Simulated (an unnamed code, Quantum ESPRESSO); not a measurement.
# Angle-resolved view of monolayer H-MoSe2, part 3 of 5

Aim: the bands that angle-resolved photoemission would see on monolayer H-MoSe2, and the vacuum level.

From the literature, measured:
- Band energy, valence band maximum at K above valence band at Gamma: 0.4 eV (constant-current scanning tunnelling spectroscopy; MBE-grown monolayer on graphite; 77 K; K-point edge taken as mid-point of the transition from TMD to graphite states; MoSe2 spectrum not shown in the passage). “Visualizing band offsets and edge states in bilayer–monolayer transition metal dichalcogenides lateral heterojunction”, 2016, pmc:4735610.
- Band energy, valence band maximum at K above valence band state at Gamma: 0.4 eV (constant-current scanning tunnelling spectroscopy; MBE-grown monolayer on graphite; 77 K; K-point edge taken as mid-point of the transition from TMD to graphite states in constant-current spectroscopy). “Visualizing Band Offsets and Edge States in Bilayer-Monolayer Transition Metal Dichalcogenides Lateral Heterojunction”, 2015, arxiv:1512.01707.
- Band energy, valence band maximum at K minus that at Gamma: 0.44 eV (micro-ARPES; exfoliated monolayer, graphene cap, graphite support; 110 K; Monolayer on graphite with graphene cap; analyzer energy resolution about 50 meV). “Determination of band offsets, hybridization, and exciton binding in 2D semiconductor heterostructures”, 2017, pmc:5298850.

The unnamed code and Quantum ESPRESSO 7.5; DFT, LDA, plane-wave PAW, default files, scalar-relativistic (the session's first sound run).

So far, gap on the k-mesh (eV): step 2 (the crystal that the slab is cut from) 0.831.

## 4. Layer-resolved bands, DOS and potential (continued)

Regions along c: top from 10.3 to 14.7 Å, middle from 8.5 to 9.7 Å.

States with weight above 0.08 nearest the zero at K of the zone, within the window kept, -5.8 to 4.3 eV (levels that the program groups as degenerate share a row):

| E (eV) | weight, total | weight, top | weight, middle |
| --- | --- | --- | --- |
| -5.17 | 1.00 | 0.24 | 0.19 |
| -4.58 | 1.00 | 0.32 | 0.07 |
| -4.04 | 1.00 | 0.28 | 0.18 |
| -3.41 | 1.00 | 0.23 | 0.38 |
| -2.92 | 1.00 | 0.39 | 0.04 |
| -2.03 | 1.00 | 0.26 | 0.23 |
| 0.00 | 1.00 | 0.09 | 0.71 |
| 1.48 | 1.00 | 0.04 | 0.63 |
| 2.73 | 1.00 | 0.24 | 0.37 |
| 3.25 | 1.00 | 0.10 | 0.65 |

States with weight above 0.08 nearest the zero at Γ of the zone, within the window kept, -5.8 to 4.3 eV (levels that the program groups as degenerate share a row):

| E (eV) | weight, total | weight, top | weight, middle |
| --- | --- | --- | --- |
| -5.51 | 1.00 | 0.21 | 0.41 |
| -2.26 | 2.00 | 0.19 | 1.19 |
| -1.77 | 1.00 | 0.32 | 0.08 |
| -1.21 | 2.00 | 0.29 | 0.71 |
| -0.18 | 1.00 | 0.18 | 0.32 |
| 2.98 | 2.00 | 0.54 | 0.46 |
| 3.29 | 2.00 | 0.62 | 0.57 |

States with weight above 0.08 nearest the zero at M of the zone, within the window kept, -5.8 to 4.3 eV (levels that the program groups as degenerate share a row):

| E (eV) | weight, total | weight, top | weight, middle |
| --- | --- | --- | --- |
| -4.80 | 1.00 | 0.34 | 0.09 |
| -3.88 | 1.00 | 0.21 | 0.41 |
| -2.86 | 1.00 | 0.19 | 0.27 |
| -1.79 | 1.00 | 0.30 | 0.17 |
| -0.67 | 1.00 | 0.15 | 0.44 |
| -0.66 | 1.00 | 0.32 | 0.14 |
| 1.96 | 1.00 | 0.04 | 0.82 |
| 2.40 | 1.00 | 0.07 | 0.63 |
| 3.67 | 1.00 | 0.19 | 0.32 |
| 4.27 | 1.00 | 0.26 | 0.34 |

The largest force component on a free atom is 0.118 eV/Å. The relaxation held a dispersion term that this run leaves out, so the two needn't agree; the term doesn't enter the levels.

## 5. The same cell in Quantum ESPRESSO

This step: DFT, LDA, plane waves, ultrasoft GBRV pseudopotentials, scalar-relativistic (Quantum ESPRESSO 7.5).

The main run's cell is run in Quantum ESPRESSO, with other potentials, to see which digits hang on the program.

scf.in reads:

```
&control
  calculation = 'scf'
  prefix = 'pes'
  outdir = './tmp'
  pseudo_dir = './pp'
  tprnfor = .true.
/
&system
  ibrav = 0
  nat = 3
  ntyp = 2
  ecutwfc = 40.0
  ecutrho = 200.0
  occupations = 'smearing'
  nbnd = 21
  smearing = 'fd'
  degauss = 0.00147
/
&electrons
  conv_thr = 1.8e-08
  mixing_beta = 0.3
  electron_maxstep = 120
  mixing_mode = 'local-TF'
/
ATOMIC_SPECIES
Se 78.9710 se_lda_v1.uspp.F.UPF
Mo 95.9500 mo_lda_v1.uspp.F.UPF
CELL_PARAMETERS angstrom
 3.288000000 0.000000000 0.000000000
 -1.644000000 2.847491528 0.000000000
 0.000000000 0.000000000 18.225000000
ATOMIC_POSITIONS crystal
Se 0.666666667 0.333333333 0.589614180
Mo 0.333333333 0.666666667 0.500000000
Se 0.666666667 0.333333333 0.410385820
K_POINTS automatic
12 12 1 0 0 0
```

Run with:

```console
OMP_NUM_THREADS=1 mpirun -n 4 pw.x -nk 4 -in scf.in > scf.out
```

Numbers of over 12 decimals in the logs are rounded to 6 here.

Output:

```text
Program PWSCF v.7.5 starts

     This program is part of the open-source Quantum ESPRESSO suite
     for quantum simulation of materials; please cite
         "P. Giannozzi et al., J. Phys.:Condens. Matter 21 395502 (2009);
         "P. Giannozzi et al., J. Phys.:Condens. Matter 29 465901 (2017);
         "P. Giannozzi et al., J. Chem. Phys. 152 154105 (2020);
          URL
     in publications or presentations arising from this work. More details at

     Parallel version (MPI & OpenMP), running on       4 processor cores
     Number of MPI processes:                 4
     Threads/MPI process:                     1

     MPI processes distributed on     1 nodes
     23623 MiB available memory on the printing compute node when the environment starts

     Current dimensions of program PWSCF are:
     Max number of different atomic species (ntypx) = 10
     Max number of k-points (npk) =  40000
     Max angular momentum in pseudopotentials (lmaxx) =  4
     Message from routine setup:
     using ibrav=0 with symmetry is DISCOURAGED, use correct ibrav instead

     K-points division:     npool     =       4
     Subspace diagonalization in iterative solution of the eigenvalue problem:
     a serial algorithm will be used

     G-vector sticks info
     --------------------
     sticks:   dense  smooth     PW     G-vecs:    dense   smooth      PW
     Sum         517     433    121                54731    39415    6593

     Using Slab Decomposition

     bravais-lattice index     =            0
     lattice parameter (alat)  =       6.2134  a.u.
     unit-cell volume          =    1151.4853 (a.u.)^3
     number of atoms/cell      =            3
     number of atomic types    =            2
     number of electrons       =        26.00
     number of Kohn-Sham states=           21
     kinetic-energy cutoff     =      40.0000  Ry
     charge density cutoff     =     200.0000  Ry
     scf convergence threshold =      1.8E-08
     mixing beta               =       0.3000
     number of iterations used =            8  local-TF  mixing
     Exchange-correlation= SLA  PZ   NOGX NOGC
                           (   1   1   0   0   0   0   0)

     celldm(1)=   6.213419  celldm(2)=   0.000000  celldm(3)=   0.000000
     celldm(4)=   0.000000  celldm(5)=   0.000000  celldm(6)=   0.000000

     crystal axes: (cart. coord. in units of alat)
               a(1) = (   1.000000   0.000000   0.000000 )
               a(2) = (  -0.500000   0.866025   0.000000 )
               a(3) = (   0.000000   0.000000   5.542883 )

     reciprocal axes: (cart. coord. in units 2 pi/alat)
               b(1) = (  1.000000  0.577350 -0.000000 )
               b(2) = (  0.000000  1.154701  0.000000 )
               b(3) = (  0.000000 -0.000000  0.180412 )

     PseudoPot. # 1 for Se read from file:
     ./pp/se_lda_v1.uspp.F.UPF
     Pseudo is Ultrasoft + core correction, Zval =  6.0
     Generated by new atomic code, or converted to UPF format
     Using radial grid of  877 points,  6 beta functions with:
                l(1) =   0
                l(2) =   0
                l(3) =   1
                l(4) =   1
                l(5) =   2
                l(6) =   2
     Q(r) pseudized with  8 coefficients,  rinner =    1.300   1.300   1.300
                                                       1.300   1.300

     PseudoPot. # 2 for Mo read from file:
     ./pp/mo_lda_v1.uspp.F.UPF
     Pseudo is Ultrasoft + core correction, Zval = 14.0
     Generated by new atomic code, or converted to UPF format
     Using radial grid of  889 points,  6 beta functions with:
                l(1) =   0
                l(2) =   0
                l(3) =   1
                l(4) =   1
                l(5) =   2
                l(6) =   2
     Q(r) pseudized with  6 coefficients,  rinner =    1.000   1.000   1.000
                                                       1.000   1.000

     atomic species   valence    mass     pseudopotential
     Se                6.00    78.97100     Se( 1.00)
     Mo               14.00    95.95000     Mo( 1.00)

     12 Sym. Ops. (no inversion) found

   Cartesian axes

     site n.     atom                  positions (alat units)
         1        Se     tau(   1) = (   0.5000000   0.2886751   3.2681625  )
         2        Mo     tau(   2) = (  -0.0000000   0.5773503   2.7714416  )
         3        Se     tau(   3) = (   0.5000000   0.2886751   2.2747207  )

     number of k points=    19  Fermi-Dirac smearing, width (Ry)=  0.0015
                       cart. coord. in units 2pi/alat
        k(    1) = (   0.0000000   0.0000000   0.0000000), wk =   0.0138889
        k(    2) = (   0.0000000   0.0962250   0.0000000), wk =   0.0833333
        k(    3) = (   0.0000000   0.1924501   0.0000000), wk =   0.0833333
        k(    4) = (   0.0000000   0.2886751   0.0000000), wk =   0.0833333
        k(    5) = (   0.0000000   0.3849002   0.0000000), wk =   0.0833333
        k(    6) = (   0.0000000   0.4811252   0.0000000), wk =   0.0833333
        k(    7) = (   0.0000000  -0.5773503   0.0000000), wk =   0.0416667
        k(    8) = (   0.0833333   0.1443376   0.0000000), wk =   0.0833333
        k(    9) = (   0.0833333   0.2405626   0.0000000), wk =   0.1666667
        k(   10) = (   0.0833333   0.3367877   0.0000000), wk =   0.1666667
        k(   11) = (   0.0833333   0.4330127   0.0000000), wk =   0.1666667
        k(   12) = (   0.0833333   0.5292377   0.0000000), wk =   0.1666667
        k(   13) = (   0.1666667   0.2886751   0.0000000), wk =   0.0833333
        k(   14) = (   0.1666667   0.3849002   0.0000000), wk =   0.1666667
        k(   15) = (   0.1666667   0.4811252   0.0000000), wk =   0.1666667
        k(   16) = (   0.1666667   0.5773503   0.0000000), wk =   0.0833333
        k(   17) = (   0.2500000   0.4330127   0.0000000), wk =   0.0833333
        k(   18) = (   0.2500000   0.5292377   0.0000000), wk =   0.1666667
        k(   19) = (   0.3333333   0.5773503   0.0000000), wk =   0.0277778

     Dense  grid:    54731 G-vectors     FFT dimensions: (  27,  27, 160)

     Smooth grid:    39415 G-vectors     FFT dimensions: (  25,  25, 144)

     Initial potential from superposition of free atoms

     starting charge      25.9990, renormalised to      26.0000

     negative rho (up, down):  2.579E-03 0.000E+00
     Starting wfcs are   21 randomized atomic wfcs

     Self-consistent Calculation

[...]
Davidson diagonalization with overlap
     ethr =  3.85E-06,  avg # of iterations =  4.0

     negative rho (up, down):  3.604E-03 0.000E+00

     total energy              =    -226.02462917 Ry
     estimated scf accuracy    <       0.00074103 Ry

     iteration #  8     ecut=    40.00 Ry     beta= 0.30
     Davidson diagonalization with overlap
     ethr =  2.85E-06,  avg # of iterations =  4.9

     negative rho (up, down):  3.134E-03 0.000E+00

     total energy              =    -226.02465105 Ry
     estimated scf accuracy    <       0.00024803 Ry

     iteration #  9     ecut=    40.00 Ry     beta= 0.30
     Davidson diagonalization with overlap
     ethr =  9.54E-07,  avg # of iterations =  1.7

     negative rho (up, down):  3.458E-03 0.000E+00

     total energy              =    -226.02473752 Ry
     estimated scf accuracy    <       0.00013008 Ry

     iteration # 10     ecut=    40.00 Ry     beta= 0.30
     Davidson diagonalization with overlap
     ethr =  5.00E-07,  avg # of iterations =  4.6

     negative rho (up, down):  3.118E-03 0.000E+00

     total energy              =    -226.02475725 Ry
     estimated scf accuracy    <       0.00000916 Ry

     iteration # 11     ecut=    40.00 Ry     beta= 0.30
     Davidson diagonalization with overlap
     ethr =  3.52E-08,  avg # of iterations =  6.1

     negative rho (up, down):  2.659E-03 0.000E+00

     total energy              =    -226.02476886 Ry
     estimated scf accuracy    <       0.00000272 Ry

     iteration # 12     ecut=    40.00 Ry     beta= 0.30
     Davidson diagonalization with overlap
     ethr =  1.05E-08,  avg # of iterations =  2.0

     negative rho (up, down):  2.664E-03 0.000E+00

     total energy              =    -226.02476915 Ry
     estimated scf accuracy    <       0.00000014 Ry

     iteration # 13     ecut=    40.00 Ry     beta= 0.30
     Davidson diagonalization with overlap
     ethr =  5.24E-10,  avg # of iterations =  3.8

     negative rho (up, down):  2.656E-03 0.000E+00

     End of self-consistent calculation

          k = 0.0000 0.0000 0.0000 (  4941 PWs)   bands (ev):

   -60.7517 -34.9792 -34.7876 -34.7876 -14.4957 -13.3768  -5.6468  -2.3992
    -2.3992  -1.9037  -1.3488  -1.3488  -0.3126   2.8463   2.8463   3.1581
     3.1581   4.5615   5.0453   5.3532   6.2220

          k = 0.0000 0.0962 0.0000 (  4941 PWs)   bands (ev):

   -60.7500 -34.9752 -34.8065 -34.7919 -14.3985 -13.3269  -5.5292  -2.6446
    -2.2996  -2.2705  -1.5084  -1.1221  -0.3454   2.5627   2.7101   3.0026
     3.0044   4.7655   5.1805   5.6428   6.5766

          k = 0.0000 0.1925 0.0000 (  4899 PWs)   bands (ev):

   -60.7453 -34.9643 -34.8578 -34.8036 -14.1208 -13.1847  -5.2189  -3.2384
    -2.8706  -2.0196  -1.8873  -1.0733  -0.5229   2.0693   2.2832   2.6413
     3.3563   5.1683   5.5631   6.1089   7.4979

          k = 0.0000 0.2887 0.0000 (  4921 PWs)   bands (ev):

   -60.7390 -34.9493 -34.9272 -34.8195 -13.7059 -12.9736  -4.9269  -3.8521
    -3.5457  -2.3160  -1.6194  -1.3693  -0.8950   1.8160   2.2506   2.5053
     3.7134   5.7403   6.1549   6.6397   8.0273

          k = 0.0000 0.3849 0.0000 (  4925 PWs)   bands (ev):

   -60.7327 -34.9957 -34.9342 -34.8354 -13.2347 -12.7383  -5.1849  -4.2250
    -4.0006  -2.6794  -1.6876  -1.2046  -1.1252   1.9191   1.9691   2.9884
     3.9664   6.3822   6.8376   7.1691   7.3784

          k = 0.0000 0.4811 0.0000 (  4914 PWs)   bands (ev):

   -60.7280 -35.0454 -34.9232 -34.8469 -12.8378 -12.5463  -5.6825  -4.7439
    -3.9933  -2.9163  -1.8703  -0.9690  -0.9034   1.8453   2.1428   3.3906
     4.1015   5.8913   7.1593   7.2043   8.0072

          k = 0.0000-0.5774 0.0000 (  4924 PWs)   bands (ev):

   -60.7263 -35.0635 -34.9192 -34.8512 -12.6772 -12.4709  -5.8963  -4.9389
    -4.0174  -2.9981  -1.9256  -0.8062  -0.7975   1.8230   2.2702   3.5330
     4.1422   5.3691   7.3165   7.4497   8.1174

          k = 0.0833 0.1443 0.0000 (  4923 PWs)   bands (ev):

   -60.7468 -34.9677 -34.8406 -34.8008 -14.2110 -13.2308  -5.3127  -3.0538
    -2.6643  -2.1205  -1.8932  -0.9411  -0.4500   2.2263   2.2538   2.7129
     3.2823   5.0490   5.4397   5.9948   7.2701

          k = 0.0833 0.2406 0.0000 (  4915 PWs)   bands (ev):

[...]
3.6545   5.5379   5.9320   6.4841   8.1718

          k = 0.0833 0.3368 0.0000 (  4914 PWs)   bands (ev):

[...]
3.9246   6.1914   6.5981   7.0931   7.9523

          k = 0.0833 0.4330 0.0000 (  4921 PWs)   bands (ev):

[...]
4.0060   6.4898   7.1489   7.2684   7.8903

          k = 0.0833 0.5292 0.0000 (  4932 PWs)   bands (ev):

[...]
3.8869   5.6372   7.6853   7.7574   8.3133

          k = 0.1667 0.2887 0.0000 (  4922 PWs)   bands (ev):

[...]
3.9442   6.1234   6.5115   7.0585   8.4330

          k = 0.1667 0.3849 0.0000 (  4922 PWs)   bands (ev):

[...]
4.0722   6.7900   7.2162   7.5489   7.8675

          k = 0.1667 0.4811 0.0000 (  4921 PWs)   bands (ev):

[...]
4.0624   6.2786   7.8673   7.8995   8.6874

          k = 0.1667 0.5774 0.0000 (  4934 PWs)   bands (ev):

   -60.7249 -35.0411 -34.9157 -34.8940 -12.5618 -12.3955  -5.5149  -5.0798
    -3.9077  -3.1464  -2.4222  -1.9329  -0.3926   1.7545   2.5717   3.1011
     4.0245   5.7804   8.3060   8.5356   8.6600

          k = 0.2500 0.4330 0.0000 (  4924 PWs)   bands (ev):

   -60.7263 -35.0129 -34.9192 -34.9031 -12.7102 -12.4627  -5.1583  -4.8535
    -3.6590  -3.2833  -2.9844  -1.6750  -0.5738   1.8142   2.3511   2.6616
     4.1943   6.8127   7.6716   7.9029   8.3551

          k = 0.2500 0.5292 0.0000 (  4896 PWs)   bands (ev):

   -60.7240 -35.0166 -34.9303 -34.9137 -12.4950 -12.3502  -5.1838  -5.1063
    -3.8322  -3.2897  -3.1486  -2.0021  -0.3049   1.5661   2.7027   2.8376
     4.3136   6.2681   7.5045   8.4939   9.0642

          k = 0.3333 0.5774 0.0000 (  4914 PWs)   bands (ev):

   -60.7232 -34.9973 -34.9611 -34.9117 -12.4178 -12.3058  -5.3053  -4.7237
    -4.1871  -3.5435  -3.0575  -2.1623  -0.1363   1.3477   2.5946   3.1207
     4.4546   6.5137   6.7788   8.8381   9.7695

     the Fermi energy is     0.5503 ev

!    total energy              =    -226.02476935 Ry
     estimated scf accuracy    <       0.00000002 Ry
     smearing contrib. (-TS)   =      -0.00000000 Ry
     internal energy E=F+TS    =    -226.02476935 Ry

     The total energy is F=E-TS. E is the sum of the following terms:
     one-electron contribution =    -894.14563604 Ry
     hartree contribution      =     448.60582840 Ry
     xc contribution           =     -77.92003411 Ry
     ewald contribution        =     297.43507240 Ry

     convergence has been achieved in  13 iterations

     negative rho (up, down):  2.656E-03 0.000E+00

     Forces acting on atoms (cartesian axes, Ry/au):

     atom    1 type  1   force =     0.00000000    0.00000000    0.00522652
     atom    2 type  2   force =    -0.00000000   -0.00000000    0.00000000
     atom    3 type  1   force =     0.00000000    0.00000000   -0.00522652

     Total force =     0.007391     Total SCF correction =     0.000066

     XML data file, charge density, pseudopotentials, collected wavefunctions

     Called by init_run:

     Called by electrons:

     Called by c_bands:

     Called by *egterg:

     Called by h_psi:

     General routines

     Parallel routines

=------------------------------------------------------------------------------=
   JOB DONE.
=------------------------------------------------------------------------------=
```

This step gave:

- free energy: -3075.2236 eV
- Fermi energy: 0.5503 eV

## 6. Quantum ESPRESSO: planar potential

pp.x writes the bare plus Hartree potential and average.x takes its planar mean, whose flat part in the vacuum is the vacuum level.

pp.in reads:

```
&inputpp
  prefix = 'pes'
  outdir = './tmp'
  filplot = 'v.dat'
  plot_num = 11
/
```

average.in reads:

```
1
v.dat
1.0
400
3
3.779
```

Run with:

```console
OMP_NUM_THREADS=1 pp.x -in pp.in > pp.out
OMP_NUM_THREADS=1 average.x < average.in > average.out
```

Output:

```text
[banner, memory and clock lines left out]
Program POST-PROC v.7.5 starts

          URL

     ./tmp/pes.save/

     IMPORTANT: XC functional enforced from input :
     Exchange-correlation= PZ
                           (   1   1   0   0   0   0   0)
     Any further DFT definition will be discarded
     Please, verify this is what you really want

     G-vector sticks info

     negative rho (up, down):  2.656E-03 0.000E+00

     Calling punch_plot, plot_num =  11
     Writing data to file  v.dat
     Message from routine chdens:
     namelist plot not found or invalid, exiting
```

Hardware: 1 MPI rank.

This step gave:

* ionisation potential, upper face: 5.649 eV
* upper vacuum level less the lowest empty level (Kohn–Sham affinity): 4.165 eV
* ionisation potential, lower face: 5.649 eV

From the valence-band maximum. The planar mean, electrostatic potential by z:

| z (Å) | planar mean, electrostatic potential (eV) |
| --- | --- |
| 0 | 5.65 |
| 2 | 5.65 |
| 4 | 5.65 |
| 6 | 4.99 |
| 8 | -8.02 |
| 10 | -5.22 |
| 12 | 4.35 |
| 14 | 5.65 |
| 16 | 5.65 |
| 18 | 5.65 |

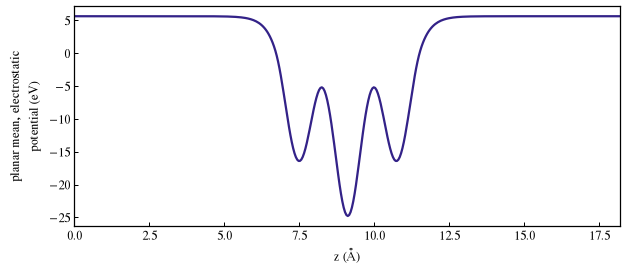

Planar mean, electrostatic potential, plotted against z.

[end of part 3 of 5]

[Logs are printed without paths, hosts, clocks, repeated set-up lines and the standing remarks that a program may print on its own settings, such as how far it seeks lower states.]

[Hosts, paths, dates, database ids (printed as entryN), source tags and the programs' standing remarks are cut or masked in the printed files.]

[Maps of the electrostatic potential energy from the unnamed code leave out the sawtooth potential of an applied field or a dipole correction, so their vacuum need not be flat; work functions include it.]
